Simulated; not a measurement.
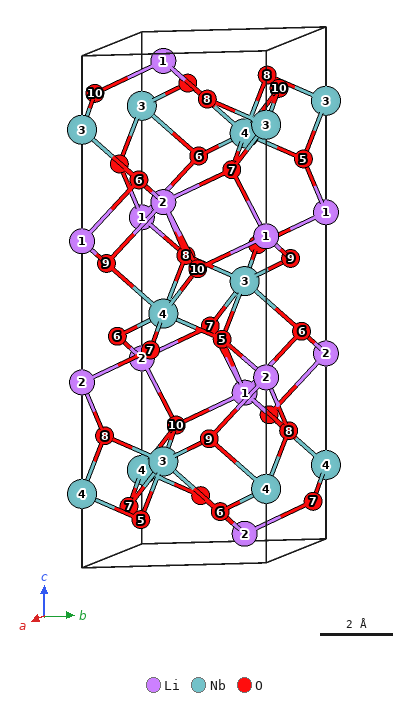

**Figure 1.** The structure (ball-and-stick view of the cell 3 times as large as that of the calculation, set on its symmetry axes, seen slightly off an axis; atoms are numbered from 1 in the order of the input). An atom can appear more than once, as a periodic image. Near neighbours in the periodic cell (some may lie outside the picture): Li has 6 O at 2.14 to 2.35 Å; Nb has 6 O at 1.92 to 2.17 Å; O has 2 Li at 2.14 to 2.35 Å and 2 Nb at 1.92 to 2.17 Å.

## Run report: LiNbO3, single-point calculation

- system: LiNbO3 (R-3, 10 atoms in the cell)
- method: DFT r2SCAN, scalar-relativistic, plane waves, PAW, no spin polarisation

The structure derives from a Materials Project entry. It belongs to a series of runs on one base structure; here: structure listed in a database for this formula (R-3, No. 148). Figures and captions count atoms from 1; the log counts them from 0 in places.

Input
```yaml
crystal:
  lattice:
    - [2.6424238481, 1.52560412, 4.8459605984]
    - [-2.6424238481, 1.52560412, 4.8459605984]
    - [0.0, -3.05120824, 4.8459605984]
  atoms:
    - { symbol: Li, position: [0.63781, 0.63781, 0.63781] }
    - { symbol: Li, position: [0.36219, 0.36219, 0.36219] }
    - { symbol: Nb, position: [0.855609, 0.855609, 0.855609] }
    - { symbol: Nb, position: [0.144391, 0.144391, 0.144391] }
    - { symbol: O, position: [0.045837, 0.437851, 0.783916] }
    - { symbol: O, position: [0.783916, 0.045837, 0.437851] }
    - { symbol: O, position: [0.437851, 0.783916, 0.045837] }
    - { symbol: O, position: [0.954163, 0.562149, 0.216084] }
    - { symbol: O, position: [0.216084, 0.954163, 0.562149] }
    - { symbol: O, position: [0.562149, 0.216084, 0.954163] }
basis:
  ecutwfc: 500
kpoints:
  mp_grid: { grid: [6, 6, 6] }
hamiltonian:
  xc: r2scan
scf:
  occupations: { method: gaussian, width: 0.1 }
  lower_state_search: "off"
output:
  forces: true
  stress: true
  eigenvalues: true
```

Launch command:
```bash
dft run input.yaml --threads 1 --pin off --max-ram 3072MiB --backend cpu --events-out ev --progress --plain --runs-dir out
```

The program's output
```
Engine: dft, x86_64-unknown-linux-gnu
Pseudopotentials: kind: paw
Pseudopotential: Li, paw, valence charge 3, recommended cutoff 500 eV (meta_gga), Li.paw
Pseudopotential: Nb, paw, valence charge 13, recommended cutoff 500 eV (meta_gga), Nb.paw
Pseudopotential: O, paw, valence charge 6, recommended cutoff 500 eV (meta_gga), O.paw
Functional definition: r2SCAN
  parameter k0 = 0.174
  parameter k1 = 0.065
  parameter a1 = 4.9479
  exchange = r2scan_x(k0 = k0, k1 = k1, a1 = a1)
  correlation = r2scan_c
Crystal: 10 atoms, lattice volume = 117.213 Å³
Basis set: ecut = 500 eV, 2993 PW (Γ), exchange–correlation on 180×180×180 points (64 copies of the dense FFT grid, shifted against one another)
Bands: 44, of which v1, the nominal top of the filled ones, is band 34 counted from 1 (33 counted from 0)
Symmetry: 6 space group operations
Space group: R-3 (ITA 148), of the structure as read, at distance tolerance 4.9e-5 Å
k-points: 40 of 216
Non-local potential: Li, projectors of the file, l = 0: 3, l = 1: 2, l = 2: 1
Non-local potential: Nb, projectors of the file, l = 0: 3, l = 1: 2, l = 2: 2, l = 3: 1
Non-local potential: O, projectors of the file, l = 0: 2, l = 1: 2, l = 2: 1
PAW form: soft (Blöchl's): semilocal exchange-correlation on the pseudo side does not see the compensation charge
PAW frozen core: Nb, regenerated for the run's functional (the file was generated under x = pbe(κ = 0.804, μ = 0.2195149727645171), c = pbe(β = 0.06672455060314922))
PAW frozen core: O, regenerated for the run's functional (the file was generated under x = pbe(κ = 0.804, μ = 0.2195149727645171), c = pbe(β = 0.06672455060314922))
PAW one-centre angular grid: Li, 302 points (default); XC on 327 of its mesh's 2665 points in the sphere
PAW one-centre angular grid: Nb, 590 points (default); XC on 160 Gauss nodes
PAW one-centre angular grid: O, 302 points (default); XC on 160 Gauss nodes
Initial density: superposition of atomic densities (neutral atoms: chi_scale 0, normalization atom), corrected by the library's trained network
Initial wavefunctions: pseudopotential atomic-orbital guess
Functional: x = r2scan, c = r2scan; τ floored in thin density (d = 2e-4 eV/Å³)
SCF iter   1: F=-12960.629785 eV  HF=-12960.873662 eV  |F-HF|=2.44e-1  |Δ(HF+E_count)|=         —  Δρ=1.53e-2  dr2=4.33e-1  dr2_τ=5.20e-1  ethr=1.77e-3  ⟨swp⟩=6.2  Hψ=7044  notcnv=0
preconditioner: auto → Resta (q_TF=auto, 2.492 Å⁻¹)  ε∞=4.8  [insulator: Δε(μ)=4.531 eV  Ē_g=12.173 eV  σ=0.100 eV  W_gap=1.00  n_scr=26 (ndim 8)  ℏωp=23.8 eV  f_vac=0.026  D(μ)=0.00/eV (n_scr^D=0)  ε∞_Penn≈4.8]
SCF iter   2: F=-12960.896409 eV  HF=-12960.911187 eV  |F-HF|=1.48e-2  |Δ(HF+E_count)|=   3.75e-2  Δρ=7.99e-3  dr2=2.84e-2  dr2_τ=2.69e-2  ethr=6.36e-4  ⟨swp⟩=2.8  Hψ=3384  notcnv=0  defer=160
SCF iter   3: F=-12960.906901 eV  HF=-12960.908997 eV  |F-HF|=2.10e-3  |Δ(HF+E_count)|=   2.19e-3  Δρ=3.06e-3  dr2=6.36e-3  dr2_τ=6.01e-4  ethr=4.17e-5  ⟨swp⟩=2.0  Hψ=2720  notcnv=0
automatic band count: iteration 3 solves 40 bands in place of 44: the levels show a gap, and the empty bands left out lie too high to hold charge; the band table lists the bands solved (type scf.n_extra_bands for more)
SCF iter   4: F=-12960.908816 eV  HF=-12960.908791 eV  |F-HF|=2.49e-5  |Δ(HF+E_count)|=   2.06e-4  Δρ=1.00e-3  dr2=5.30e-4  dr2_τ=6.83e-5  ethr=9.36e-6  ⟨swp⟩=2.5  Hψ=2514  notcnv=0
SCF iter   5: F=-12960.908899 eV  HF=-12960.908906 eV  |F-HF|=7.28e-6  |Δ(HF+E_count)|=   1.15e-4  Δρ=1.58e-4  dr2=3.02e-5  dr2_τ=1.77e-6  ethr=7.80e-7  ⟨swp⟩=2.5  Hψ=2957  notcnv=0
SCF iter   6: F=-12960.909100 eV  HF=-12960.909100 eV  |F-HF|=2.62e-8  |Δ(HF+E_count)|=   1.94e-4  Δρ=1.95e-5  dr2=4.25e-7  dr2_τ=6.89e-8  ethr=4.45e-8  ⟨swp⟩=2.9  Hψ=2998  notcnv=0
SCF iter   7: F=-12960.909100 eV  HF=-12960.909100 eV  |F-HF|=2.21e-9  |Δ(HF+E_count)|=   1.43e-7  Δρ=3.61e-6  dr2=1.78e-8  dr2_τ=9.46e-10  ethr=1.47e-10  ⟨swp⟩=5.0  Hψ=6290  notcnv=0
SCF 1 converged in 7 iterations: F = -12960.909100 eV  dr2 = 1.78e-8
  greatest PAW one-centre occupation: 1.001 electrons in one spin orbital (limit 2), on the Nb atom at site 3 (counted from 0), in its partial waves of l = 0
SCF converged after 7 iterations
Free energy (F): -12960.909100 eV
Harris-Foulkes:  -12960.909100 eV  (|F-HF|=2.21e-9)
Internal energy: -12960.909100 eV  (E = F + TS)
E sigma→0 (E₀):  -12960.909100 eV
Fermi energy:    7.583642 eV
--- Per-component energies (eV) ---
  E_band       = -668.336050
  E_kinetic    = 1879.677604
  E_local      = -4809.506964  (includes V_loc(G=0)·N_el)
  E_nonlocal   = 444.430024
  E_hartree    = 1672.592305
  E_xc         = -801.141670
  E_vxc        = -1138.671238  (∫ρ·V_xc dr)
  E_paw        = -7178.525303  (= ΣΔE_a)
  E_vpaw       = -462.669590  (= ΣTr[D̂ρ^β])
  E_aug_tail   = 0.005799  (compensation charges beyond the density's cutoff)
  E_vtau       = 73.211260  (kinetic-family band-sum trace: ∫τ·v_τ [+ j·A + Jᵃ·Aᵃ] dr)
  E_ewald      = -4167.864388
  E_core_change = -0.576507  (= ΣΔE_core)
  E_smearing   = -0.000000  (= −TS)
  E_closure    = -0.000000  (closes the sum)
  Σ components = -12960.909100   (vs F -12960.909100, Δ=0.00e0)
--- Forces (eV/Å), atoms counted from 1 ---
  atom   1  Li     0.00000000     0.00000000     0.10409844
  atom   2  Li    -0.00000000     0.00000000    -0.10409844
  atom   3  Nb    -0.00000000     0.00000000     0.24496404
  atom   4  Nb     0.00000000    -0.00000000    -0.24496404
  atom   5  O      0.16637859    -0.59303686     0.64524426
  atom   6  O      0.43039569     0.44060652     0.64524426
  atom   7  O     -0.59677428     0.15243034     0.64524426
  atom   8  O     -0.16637859     0.59303686    -0.64524426
  atom   9  O     -0.43039569    -0.44060652    -0.64524426
  atom  10  O      0.59677428    -0.15243034    -0.64524426
  max |Σ_I F_I| component: 1.11e-16 eV/Å
--- Stress (GPa, compression-positive) ---
       -9.313954       0.000001      -0.000000
       -0.000001      -9.313954      -0.000000
       -0.000000       0.000000      -7.869923
  P = ⅓ Tr σ = -8.8326 GPa (-88.326 kbar)
--- Band table (eV; the first three rows and the last of 40) ---
  k-point 0: bands = ["-50.3873", "-50.3152", "-38.2947", "-38.2880", "-26.0382", "-26.0382", "-25.7808", "-25.6250", "-25.6250", "-25.6228", "-12.1753", "-11.2996", "-11.2996", "-10.8402", "-10.8402", "-10.8362", "1.5432", "2.2121", "2.2121", "2.3189", "2.3189", "2.6665", "2.7439", "2.7439", "3.6816", "3.8695", "3.8695", "4.2889", "4.9939", "5.0349", "5.0349", "5.1710", "5.2710", "5.2710", "10.1303", "10.3682", "10.5267", "10.5267", "10.7630", "10.7630"]
  k-point 1: bands = ["-50.3830", "-50.3195", "-38.2943", "-38.2884", "-26.0490", "-26.0246", "-25.7658", "-25.6781", "-25.6191", "-25.5949", "-12.0911", "-11.3517", "-11.3108", "-10.9307", "-10.8681", "-10.7324", "1.6375", "1.8650", "1.9508", "2.1984", "2.5054", "2.7652", "2.8071", "3.0386", "3.3155", "3.9189", "4.3214", "4.5465", "4.7172", "4.8275", "5.0832", "5.1982", "5.2276", "5.3165", "10.0517", "10.1825", "10.5291", "10.6644", "10.7588", "10.8152"]
  k-point 2: bands = ["-50.3721", "-50.3305", "-38.2933", "-38.2894", "-26.0685", "-25.9901", "-25.7456", "-25.7299", "-25.6163", "-25.5836", "-11.8783", "-11.4648", "-11.3314", "-11.0320", "-10.9170", "-10.6498", "1.5747", "1.6839", "1.8442", "2.1161", "2.1883", "2.8609", "3.1435", "3.3183", "3.3925", "3.7951", "4.2961", "4.5945", "4.7986", "4.9111", "5.0005", "5.1859", "5.2517", "5.3330", "9.8836", "9.9013", "10.4730", "10.6108", "10.9186", "11.0132"]
  k-point 39: bands = ["-50.3870", "-50.3155", "-38.2946", "-38.2881", "-26.0396", "-26.0396", "-25.7888", "-25.6240", "-25.6240", "-25.6165", "-11.9824", "-11.2854", "-11.2854", "-11.0606", "-10.8481", "-10.8481", "1.9737", "1.9737", "2.3965", "2.3984", "2.4658", "2.4658", "2.9669", "2.9669", "3.6416", "3.6486", "3.6486", "3.7201", "4.6620", "5.0977", "5.1569", "5.1569", "5.2032", "5.2032", "10.0516", "10.5269", "10.5269", "10.6297", "10.7939", "10.7939"]
```

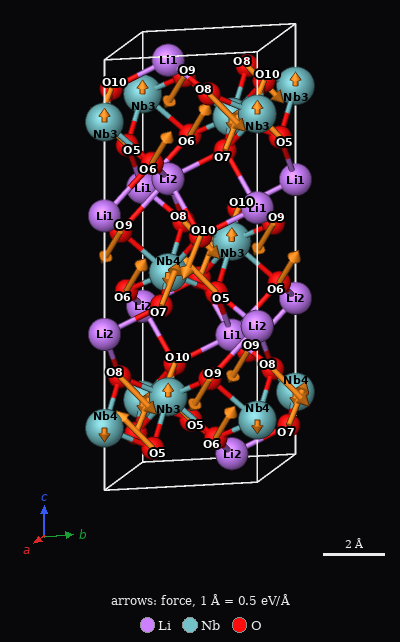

**Figure 2.** Forces on the atoms as orange arrows (ball-and-stick view of the cell 3 times as large as that of the calculation, set on its symmetry axes, seen slightly off an axis; atoms are numbered from 1 in the order of the input). The largest act on all 6 O atoms (0.89 eV/Å). The geometry is not a stationary point of this energy.

Key numbers

```tsv
quantity	value
outcome	converged
space group (tolerance 0.01 Å)	R-3 (148)
electrons treated	68
free energy	−12960.9091 eV
Fermi energy	7.584 eV
gap on the k-point mesh	4.22 eV
pressure	−8.83 GPa
largest force (length of the vector)	0.892 eV/Å
hardware	1 thread of Intel Xeon (Sapphire Rapids), 32 GiB of memory available, shared host
wall time	15 s
peak memory	0.94 GiB
```

The cell is under a tension of 8.8 GPa at this level, so it is not at its equilibrium volume.
